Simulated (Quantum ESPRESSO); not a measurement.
# Band structure of GaAs

GaAs (space group P6₃mc, No. 186); a = 3.994 Å and c = 6.586 Å. These bands were computed with LDA in Quantum ESPRESSO (a plane-wave cutoff of 1415 eV). Dots are the computed points. Zero is the top of the valence band.

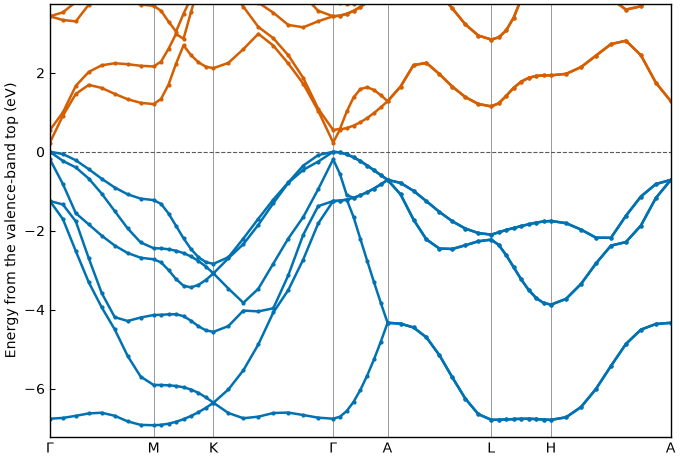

Both band edges lie at Γ on this path. The gap is 0.23 eV and direct on this path, to within 0.01 eV. The top valence bands (6 of them) reach down to −6.9 eV. LDA as a rule gives too small a gap, so the measured one is probably larger. The run leaves out spin–orbit coupling, which splits some of these bands by up to a few tenths of an eV.

| point | highest filled (eV) | lowest empty (eV) | difference (eV) |
| --- | --- | --- | --- |
| Γ | 0.00 | 0.23 | 0.23 |
| M | −1.22 | 1.21 | 2.43 |
| K | −2.84 | 2.12 | 4.96 |
| A | −0.71 | 1.28 | 1.99 |
| L | −2.10 | 1.15 | 3.25 |
| H | −1.75 | 1.94 | 3.69 |

Wall times in the study that this comes from, which may hold more runs than are used here (Quantum ESPRESSO's pw.x, LDA, GaAs, 4 atoms, cutoff 104 Ry), all on 4 MPI ranks of Arm Neoverse V1, shared host:

| run | k-mesh | wall time |
| --- | --- | --- |
| SCF | 6×6×4 | 72 s |
| bands at fixed density | – | 48 s |

Each time is that of one step. Some steps read the files of earlier runs, which need not all be listed here.

[This study's Quantum ESPRESSO runs used version 7.5.]
